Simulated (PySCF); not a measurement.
**Ways to converge the SCF of N (quartet)**

The same problem is solved with other solver options, one edit a run.

Computed with PySCF 2.14.0. Level: method and basis as typed in the scripts.

2 further runs of the same task are left out: 2 that didn't finish.

**1. The atom**

N (quartet): 1 atom, charge 0, spin multiplicity 4.

**2. Base script**

input.py reads:

```python
from pyscf import gto, dft, tdscf

mol = gto.M(
    atom='N 0 0 0',
    basis='def2-tzvpp',
    charge=0,
    spin=3,
    verbose=4,
)
mf = dft.UKS(mol, xc='olyp')
mf.kernel()
td = tdscf.TDDFT(mf)
td.nstates = 6
td.kernel()
td.analyze()
mf.dip_moment()
print('orbital energies (hartree):', [e[max(0, n-3):n+3].round(4) for e, n in zip(mf.mo_energy, mol.nelec)])
```

Launch:

```
python input.py
```

The log of this run is left out.

It gives: E(SCF) = -54.592351 Eh, 6 cycles, ⟨S²⟩ = 3.754, excitations 11.54, 11.54, 11.54, 13.56, 13.56 eV.

The quartet is typed in the script; nothing here shows that it is the ground state.

**3. Level shift 0.3 hartree**

Variant 1 changes level shift: none → 0.3 hartree.

Edit input.py of step 2 so:

```diff
@@ -10,2 +10,3 @@
 mf = dft.UKS(mol, xc='olyp')
+mf.level_shift = 0.3
 mf.kernel()
```

Launch:

```
python input.py
```

The log of the run:

```text
PySCF version 2.14.0

[INPUT] verbose = 4
[INPUT] num. atoms = 1
[INPUT] num. electrons = 7
[INPUT] charge = 0
[INPUT] spin (= nelec alpha-beta = 2S) = 3
[INPUT] symmetry False subgroup None
[INPUT] Mole.unit = angstrom
[INPUT] Symbol           X                Y                Z      unit          X                Y                Z       unit  Magmom
[INPUT]  1 N      0.000000000000   0.000000000000   0.000000000000 AA    0.000000000000   0.000000000000   0.000000000000 Bohr   0.0

nuclear repulsion = 0
number of shells = 11
number of NR pGTOs = 46
number of NR cGTOs = 31
basis = def2-tzvpp
ecp = {}

******** <class 'pyscf.dft.uks.UKS'> ********
method = UKS
initial guess = minao
damping factor = 0
level_shift factor = 0.3
DIIS = <class 'pyscf.scf.diis.CDIIS'>
diis_start_cycle = 1
diis_space = 8
diis_damp = 0
SCF conv_tol = 1e-09
SCF conv_tol_grad = None
SCF max_cycles = 50
direct_scf = True
direct_scf_tol = 1e-13
number electrons alpha = 5  beta = 2
XC library pyscf.dft.libxc version 7.0.0
    S. Lehtola, C. Steigemann, M. J.T. Oliveira, and M. A.L. Marques.,  SoftwareX 7, 1–5 (2018)
XC functionals = olyp
    N. C. Handy and A. J. Cohen.,  Mol. Phys. 99, 403 (2001)
    C. Lee, W. Yang, and R. G. Parr.,  Phys. Rev. B 37, 785 (1988)
    B. Miehlich, A. Savin, H. Stoll, and H. Preuss.,  Chem. Phys. Lett. 157, 200 (1989)
radial grids:
    Treutler-Ahlrichs [JCP 102, 346 (1995); DOI:10.1063/1.469408] (M4) radial grids

becke partition: Becke, JCP 88, 2547 (1988); DOI:10.1063/1.454033
pruning grids: <function nwchem_prune>
grids dens level: 3
symmetrized grids: False
atomic radii adjust function: <function treutler_atomic_radii_adjust>
small_rho_cutoff = 0
Set gradient conv threshold to 3.16228e-05
tot grids = 13904
init E= -54.4520091016048
[... the frontier-level lines of each cycle are left out ...]

cycle= 1 E= -54.579552645556  delta_E= -0.128  |g|= 0.143  |ddm|= 0.626
cycle= 2 E= -54.5907520704029  delta_E= -0.0112  |g|= 0.0634  |ddm|= 0.153
cycle= 3 E= -54.5922319597475  delta_E= -0.00148  |g|= 0.0139  |ddm|= 0.0454
cycle= 4 E= -54.5923470490176  delta_E= -0.000115  |g|= 0.00206  |ddm|= 0.0145
cycle= 5 E= -54.5923511695682  delta_E= -4.12e-06  |g|= 0.0005  |ddm|= 0.00349
cycle= 6 E= -54.5923514536019  delta_E= -2.84e-07  |g|= 0.000131  |ddm|= 0.00101
cycle= 7 E= -54.5923514747464  delta_E= -2.11e-08  |g|= 3.77e-05  |ddm|= 0.000306
cycle= 8 E= -54.5923514764912  delta_E= -1.74e-09  |g|= 1.11e-05  |ddm|= 9.13e-05
cycle= 9 E= -54.5923514766431  delta_E= -1.52e-10  |g|= 3.4e-06  |ddm|= 2.64e-05
Extra cycle  E= -54.5923514766574  delta_E= -1.43e-11  |g|= 1.54e-06  |ddm|= 1.13e-05
converged SCF energy = -54.5923514766574  <S^2> = 3.7544165  2S+1 = 4.0022077

******** <class 'pyscf.tdscf.uks.CasidaTDDFT'> for <class 'pyscf.dft.uks.UKS'> ********
nstates = 6
deg_eia_thresh = 1.000e-03
wfnsym = None
conv_tol = 1e-05
eigh lindep = 1e-12
eigh level_shift = 0
eigh max_cycle = 100

Excitation energies (eV)
[11.53895425 11.53895425 11.53895425 13.56103326 13.56103326 13.56103326]

** Excitation energies and oscillator strengths **
Excited State   1:     11.53895 eV    107.45 nm  f=0.1373
       5a ->    6a     -0.18213
       2b ->    3b      0.47903
       2b ->    4b      0.76923
       2b ->    5b     -0.35929
Excited State   2:     11.53895 eV    107.45 nm  f=0.1373
       3a ->    6a      0.18566
       2b ->    3b      0.80892
       2b ->    4b     -0.53879
Excited State   3:     11.53895 eV    107.45 nm  f=0.1373
       4a ->    6a      0.18578
       2b ->    3b      0.25779
       2b ->    4b      0.26128
       2b ->    5b      0.90308
Excited State   4:     13.56103 eV     91.43 nm  f=0.0553
       3a ->    6a     -0.93817
       4a ->    6a     -0.16834
       5a ->    6a     -0.23186
       2b ->    3b      0.16213
Excited State   5:     13.56103 eV     91.43 nm  f=0.0553
       3a ->    6a      0.25444
       4a ->    6a     -0.85445
       5a ->    6a     -0.40919
       2b ->    5b      0.18799
Excited State   6:     13.56103 eV     91.43 nm  f=0.0553
       3a ->    6a      0.13174
       4a ->    6a      0.45148
       5a ->    6a     -0.86085
       2b ->    4b     -0.16086

** Transition electric dipole moments (AU) **
state          X           Y           Z        Dip. S.      Osc.
  1         0.3508      0.2793     -0.5333      0.4855      0.1373
  2         0.5122     -0.4630      0.0944      0.4855      0.1373
  3         0.3165      0.4395      0.4384      0.4855      0.1373
  4        -0.3192      0.2414     -0.0797      0.1665      0.0553
  5        -0.0951     -0.2320     -0.3219      0.1665      0.0553
  6         0.2357      0.2332     -0.2377      0.1665      0.0553

** Transition velocity dipole moments (imaginary part, AU) **
state          X           Y           Z        Dip. S.      Osc.
  1         0.1553      0.1237     -0.2361      0.0952      0.1496
  2         0.2268     -0.2050      0.0418      0.0952      0.1496
  3         0.1401      0.1946      0.1941      0.0952      0.1496
  4        -0.1408      0.1065     -0.0352      0.0324      0.0434
  5        -0.0420     -0.1024     -0.1420      0.0324      0.0434
  6         0.1040      0.1029     -0.1049      0.0324      0.0434

** Transition magnetic dipole moments (imaginary part, AU) **
state          X           Y           Z
  1         0.0000      0.0000      0.0000
  2         0.0000      0.0000      0.0000
  3        -0.0000     -0.0000      0.0000
  4        -0.0000      0.0000      0.0000
  5        -0.0000     -0.0000      0.0000
  6        -0.0000     -0.0000     -0.0000
Dipole moment(X, Y, Z, Debye):  0.00000, -0.00000,  0.00000
orbital energies (hartree): [array([-0.2967, -0.2967, -0.2967,  0.1999,  0.2953,  0.2953]), array([-14.0607,  -0.5568,  -0.1429,  -0.1429,  -0.1429])]
```

It took 2 s on 1 thread, shared host.

This run: E(SCF) = -54.592351 Eh (no change), 9 cycles, ⟨S²⟩ = 3.754, excitations 11.54, 11.54, 11.54, 13.56, 13.56 eV.

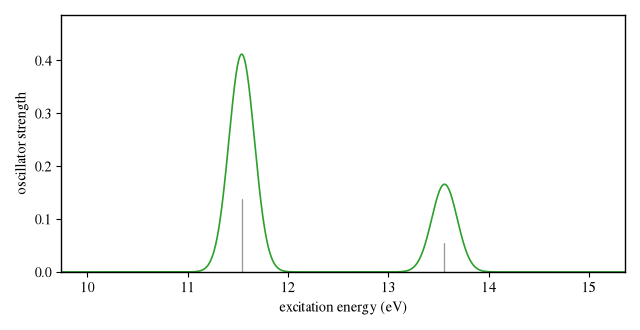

The absorption lines that the run found. Lines are broadened to a width of 0.30 eV (Gaussian).

**4. DIIS space 4**

Variant 2 changes DIIS space: default → 4.

Edit input.py of step 2 so:

```diff
@@ -10,2 +10,3 @@
 mf = dft.UKS(mol, xc='olyp')
+mf.diis_space = 4
 mf.kernel()
```

Launch:

```
python input.py
```

The log of the run:

```text
PySCF version 2.14.0

[INPUT] verbose = 4
[INPUT] num. atoms = 1
[INPUT] num. electrons = 7
[INPUT] charge = 0
[INPUT] spin (= nelec alpha-beta = 2S) = 3
[INPUT] symmetry False subgroup None
[INPUT] Mole.unit = angstrom
[INPUT] Symbol           X                Y                Z      unit          X                Y                Z       unit  Magmom
[INPUT]  1 N      0.000000000000   0.000000000000   0.000000000000 AA    0.000000000000   0.000000000000   0.000000000000 Bohr   0.0

nuclear repulsion = 0
number of shells = 11
number of NR pGTOs = 46
number of NR cGTOs = 31
basis = def2-tzvpp
ecp = {}

******** <class 'pyscf.dft.uks.UKS'> ********
method = UKS
initial guess = minao
damping factor = 0
level_shift factor = 0
DIIS = <class 'pyscf.scf.diis.CDIIS'>
diis_start_cycle = 1
diis_space = 4
diis_damp = 0
SCF conv_tol = 1e-09
SCF conv_tol_grad = None
SCF max_cycles = 50
direct_scf = True
direct_scf_tol = 1e-13
number electrons alpha = 5  beta = 2
XC library pyscf.dft.libxc version 7.0.0
    S. Lehtola, C. Steigemann, M. J.T. Oliveira, and M. A.L. Marques.,  SoftwareX 7, 1–5 (2018)
XC functionals = olyp
    N. C. Handy and A. J. Cohen.,  Mol. Phys. 99, 403 (2001)
    C. Lee, W. Yang, and R. G. Parr.,  Phys. Rev. B 37, 785 (1988)
    B. Miehlich, A. Savin, H. Stoll, and H. Preuss.,  Chem. Phys. Lett. 157, 200 (1989)
radial grids:
    Treutler-Ahlrichs [JCP 102, 346 (1995); DOI:10.1063/1.469408] (M4) radial grids

becke partition: Becke, JCP 88, 2547 (1988); DOI:10.1063/1.454033
pruning grids: <function nwchem_prune>
grids dens level: 3
symmetrized grids: False
atomic radii adjust function: <function treutler_atomic_radii_adjust>
small_rho_cutoff = 0
Set gradient conv threshold to 3.16228e-05
tot grids = 13904
init E= -54.4520091016048
[... the frontier-level lines of each cycle are left out ...]

cycle= 1 E= -54.5680660666998  delta_E= -0.116  |g|= 0.189  |ddm|= 0.64
cycle= 2 E= -54.5801458620014  delta_E= -0.0121  |g|= 0.161  |ddm|= 0.312
cycle= 3 E= -54.5923331433629  delta_E= -0.0122  |g|= 0.00644  |ddm|= 0.127
cycle= 4 E= -54.592351217956  delta_E= -1.81e-05  |g|= 0.000747  |ddm|= 0.00796
cycle= 5 E= -54.5923514763178  delta_E= -2.58e-07  |g|= 2.57e-05  |ddm|= 0.000794
cycle= 6 E= -54.592351476657  delta_E= -3.39e-10  |g|= 1.71e-06  |ddm|= 4.02e-05
Extra cycle  E= -54.5923514766575  delta_E= -4.48e-13  |g|= 1.52e-06  |ddm|= 2.95e-06
converged SCF energy = -54.5923514766575  <S^2> = 3.7544166  2S+1 = 4.0022077

******** <class 'pyscf.tdscf.uks.CasidaTDDFT'> for <class 'pyscf.dft.uks.UKS'> ********
nstates = 6
deg_eia_thresh = 1.000e-03
wfnsym = None
conv_tol = 1e-05
eigh lindep = 1e-12
eigh level_shift = 0
eigh max_cycle = 100

Excitation energies (eV)
[11.53894854 11.53894854 11.53894854 13.56100127 13.56100127 13.56100127]

** Excitation energies and oscillator strengths **
Excited State   1:     11.53895 eV    107.45 nm  f=0.1373
       4a ->    6a     -0.17963
       2b ->    4b      0.79890
       2b ->    5b     -0.55594
Excited State   2:     11.53895 eV    107.45 nm  f=0.1373
       3a ->    6a     -0.15981
       2b ->    3b     -0.97229
Excited State   3:     11.53895 eV    107.45 nm  f=0.1373
       5a ->    6a     -0.16700
       2b ->    4b     -0.55419
       2b ->    5b     -0.80073
Excited State   4:     13.56100 eV     91.43 nm  f=0.0553
       3a ->    6a     -0.21003
       4a ->    6a      0.92547
       5a ->    6a      0.24827
       2b ->    4b      0.10978
       2b ->    5b     -0.15326
Excited State   5:     13.56100 eV     91.43 nm  f=0.0553
       3a ->    6a     -0.18114
       4a ->    6a      0.21124
       5a ->    6a     -0.94065
       2b ->    4b      0.14961
       2b ->    5b      0.10074
Excited State   6:     13.56100 eV     91.43 nm  f=0.0553
       3a ->    6a     -0.94092
       4a ->    6a     -0.24725
       5a ->    6a      0.12567
       2b ->    3b      0.17955

** Transition electric dipole moments (AU) **
state          X           Y           Z        Dip. S.      Osc.
  1         0.3638      0.3735     -0.4623      0.4856      0.1373
  2        -0.5943      0.2275     -0.2839      0.4856      0.1373
  3         0.0012     -0.5425     -0.4373      0.4856      0.1373
  4        -0.2195     -0.0937      0.3310      0.1665      0.0553
  5         0.0571     -0.3971     -0.0746      0.1665      0.0553
  6        -0.3392     -0.0062     -0.2267      0.1665      0.0553

** Transition velocity dipole moments (imaginary part, AU) **
state          X           Y           Z        Dip. S.      Osc.
  1         0.1611      0.1654     -0.2047      0.0952      0.1496
  2        -0.2631      0.1007     -0.1257      0.0952      0.1496
  3         0.0005     -0.2402     -0.1936      0.0952      0.1496
  4        -0.0968     -0.0414      0.1460      0.0324      0.0434
  5         0.0252     -0.1752     -0.0329      0.0324      0.0434
  6        -0.1497     -0.0027     -0.1000      0.0324      0.0434

** Transition magnetic dipole moments (imaginary part, AU) **
state          X           Y           Z
  1         0.0000     -0.0000      0.0000
  2         0.0000      0.0000     -0.0000
  3        -0.0000      0.0000     -0.0000
  4         0.0000     -0.0000      0.0000
  5        -0.0000      0.0000     -0.0000
  6        -0.0000     -0.0000      0.0000
Dipole moment(X, Y, Z, Debye): -0.00000,  0.00000,  0.00000
orbital energies (hartree): [array([-0.2967, -0.2967, -0.2967,  0.1999,  0.2953,  0.2953]), array([-14.0607,  -0.5568,  -0.1429,  -0.1429,  -0.1429])]
```

Wall time 2 s (1 thread, shared host).

Result: E(SCF) = -54.592351 Eh (no change), 6 cycles, ⟨S²⟩ = 3.754, excitations 11.54, 11.54, 11.54, 13.56, 13.56 eV.

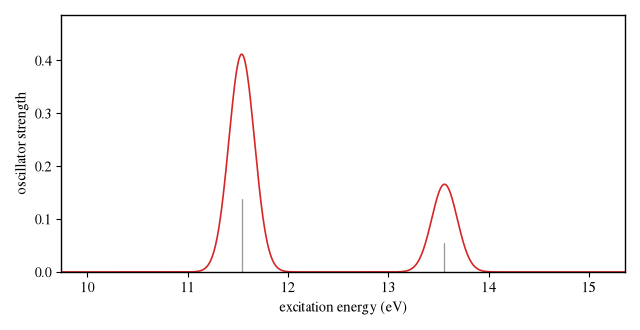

The absorption lines that the run found. Lines are broadened to a width of 0.30 eV (Gaussian).

**5. Cycle limit 200**

Variant 3 changes cycle limit: 50 → 200.

Edit input.py of step 2 so:

```diff
@@ -10,2 +10,3 @@
 mf = dft.UKS(mol, xc='olyp')
+mf.max_cycle = 200
 mf.kernel()
```

Launch:

```
python input.py
```

The log of the run:

```text
PySCF version 2.14.0

[INPUT] verbose = 4
[INPUT] num. atoms = 1
[INPUT] num. electrons = 7
[INPUT] charge = 0
[INPUT] spin (= nelec alpha-beta = 2S) = 3
[INPUT] symmetry False subgroup None
[INPUT] Mole.unit = angstrom
[INPUT] Symbol           X                Y                Z      unit          X                Y                Z       unit  Magmom
[INPUT]  1 N      0.000000000000   0.000000000000   0.000000000000 AA    0.000000000000   0.000000000000   0.000000000000 Bohr   0.0

nuclear repulsion = 0
number of shells = 11
number of NR pGTOs = 46
number of NR cGTOs = 31
basis = def2-tzvpp
ecp = {}

******** <class 'pyscf.dft.uks.UKS'> ********
method = UKS
initial guess = minao
damping factor = 0
level_shift factor = 0
DIIS = <class 'pyscf.scf.diis.CDIIS'>
diis_start_cycle = 1
diis_space = 8
diis_damp = 0
SCF conv_tol = 1e-09
SCF conv_tol_grad = None
SCF max_cycles = 200
direct_scf = True
direct_scf_tol = 1e-13
number electrons alpha = 5  beta = 2
XC library pyscf.dft.libxc version 7.0.0
    S. Lehtola, C. Steigemann, M. J.T. Oliveira, and M. A.L. Marques.,  SoftwareX 7, 1–5 (2018)
XC functionals = olyp
    N. C. Handy and A. J. Cohen.,  Mol. Phys. 99, 403 (2001)
    C. Lee, W. Yang, and R. G. Parr.,  Phys. Rev. B 37, 785 (1988)
    B. Miehlich, A. Savin, H. Stoll, and H. Preuss.,  Chem. Phys. Lett. 157, 200 (1989)
radial grids:
    Treutler-Ahlrichs [JCP 102, 346 (1995); DOI:10.1063/1.469408] (M4) radial grids

becke partition: Becke, JCP 88, 2547 (1988); DOI:10.1063/1.454033
pruning grids: <function nwchem_prune>
grids dens level: 3
symmetrized grids: False
atomic radii adjust function: <function treutler_atomic_radii_adjust>
small_rho_cutoff = 0
Set gradient conv threshold to 3.16228e-05
tot grids = 13904
init E= -54.4520091016048
[... the frontier-level lines of each cycle are left out ...]

cycle= 1 E= -54.5680660666998  delta_E= -0.116  |g|= 0.189  |ddm|= 0.64
cycle= 2 E= -54.5801458620014  delta_E= -0.0121  |g|= 0.161  |ddm|= 0.312
cycle= 3 E= -54.5923331433629  delta_E= -0.0122  |g|= 0.00644  |ddm|= 0.127
cycle= 4 E= -54.592351217956  delta_E= -1.81e-05  |g|= 0.000747  |ddm|= 0.00796
cycle= 5 E= -54.5923514763178  delta_E= -2.58e-07  |g|= 2.57e-05  |ddm|= 0.000794
cycle= 6 E= -54.5923514766572  delta_E= -3.39e-10  |g|= 1.58e-06  |ddm|= 4.02e-05
Extra cycle  E= -54.5923514766576  delta_E= -3.84e-13  |g|= 1.41e-06  |ddm|= 2.76e-06
converged SCF energy = -54.5923514766576  <S^2> = 3.7544166  2S+1 = 4.0022077

******** <class 'pyscf.tdscf.uks.CasidaTDDFT'> for <class 'pyscf.dft.uks.UKS'> ********
nstates = 6
deg_eia_thresh = 1.000e-03
wfnsym = None
conv_tol = 1e-05
eigh lindep = 1e-12
eigh level_shift = 0
eigh max_cycle = 100

Excitation energies (eV)
[11.53894872 11.53894872 11.53894872 13.56100228 13.56100228 13.56100228]

** Excitation energies and oscillator strengths **
Excited State   1:     11.53895 eV    107.45 nm  f=0.1373
       3a ->    6a     -0.19025
       2b ->    4b      0.49125
       2b ->    5b     -0.83667
Excited State   2:     11.53895 eV    107.45 nm  f=0.1373
       4a ->    6a     -0.14622
       5a ->    6a      0.12180
       2b ->    3b     -0.95655
       2b ->    4b      0.18781
Excited State   3:     11.53895 eV    107.45 nm  f=0.1373
       4a ->    6a      0.12246
       5a ->    6a      0.14644
       2b ->    3b      0.16232
       2b ->    4b      0.82078
       2b ->    5b      0.50025
Excited State   4:     13.56100 eV     91.43 nm  f=0.0553
       3a ->    6a      0.20447
       4a ->    6a      0.89687
       5a ->    6a     -0.34067
       2b ->    3b     -0.17319
Excited State   5:     13.56100 eV     91.43 nm  f=0.0553
       3a ->    6a     -0.47137
       4a ->    6a     -0.20947
       5a ->    6a     -0.83437
       2b ->    4b      0.10183
       2b ->    5b      0.14771
Excited State   6:     13.56100 eV     91.43 nm  f=0.0553
       3a ->    6a      0.83561
       4a ->    6a     -0.33763
       5a ->    6a     -0.38731
       2b ->    4b      0.15939

** Transition electric dipole moments (AU) **
state          X           Y           Z        Dip. S.      Osc.
  1        -0.6654      0.0837     -0.1891      0.4856      0.1373
  2         0.1948      0.4676     -0.4785      0.4856      0.1373
  3        -0.0694      0.5098      0.4700      0.4856      0.1373
  4        -0.0088     -0.1643      0.3734      0.1665      0.0553
  5        -0.1826     -0.3324     -0.1505      0.1665      0.0553
  6         0.3648     -0.1703     -0.0664      0.1665      0.0553

** Transition velocity dipole moments (imaginary part, AU) **
state          X           Y           Z        Dip. S.      Osc.
  1        -0.2946      0.0371     -0.0837      0.0952      0.1496
  2         0.0863      0.2070     -0.2118      0.0952      0.1496
  3        -0.0307      0.2257      0.2081      0.0952      0.1496
  4        -0.0039     -0.0725      0.1647      0.0324      0.0434
  5        -0.0806     -0.1467     -0.0664      0.0324      0.0434
  6         0.1610     -0.0751     -0.0293      0.0324      0.0434

** Transition magnetic dipole moments (imaginary part, AU) **
state          X           Y           Z
  1        -0.0000      0.0000      0.0000
  2        -0.0000     -0.0000     -0.0000
  3         0.0000      0.0000     -0.0000
  4        -0.0000     -0.0000     -0.0000
  5         0.0000      0.0000     -0.0000
  6         0.0000      0.0000      0.0000
Dipole moment(X, Y, Z, Debye):  0.00000, -0.00000,  0.00000
orbital energies (hartree): [array([-0.2967, -0.2967, -0.2967,  0.1999,  0.2953,  0.2953]), array([-14.0607,  -0.5568,  -0.1429,  -0.1429,  -0.1429])]
```

It took 1.8 s on 1 thread, shared host.

Outcome: E(SCF) = -54.592351 Eh (no change), 6 cycles, ⟨S²⟩ = 3.754, excitations 11.54, 11.54, 11.54, 13.56, 13.56 eV.

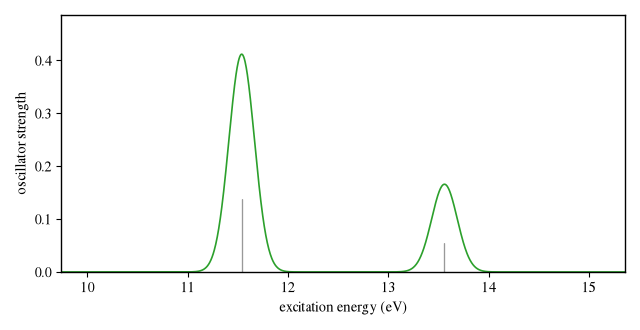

The absorption lines that the run found. Lines are broadened to a width of 0.30 eV (Gaussian).

[end of part 1 of 2]
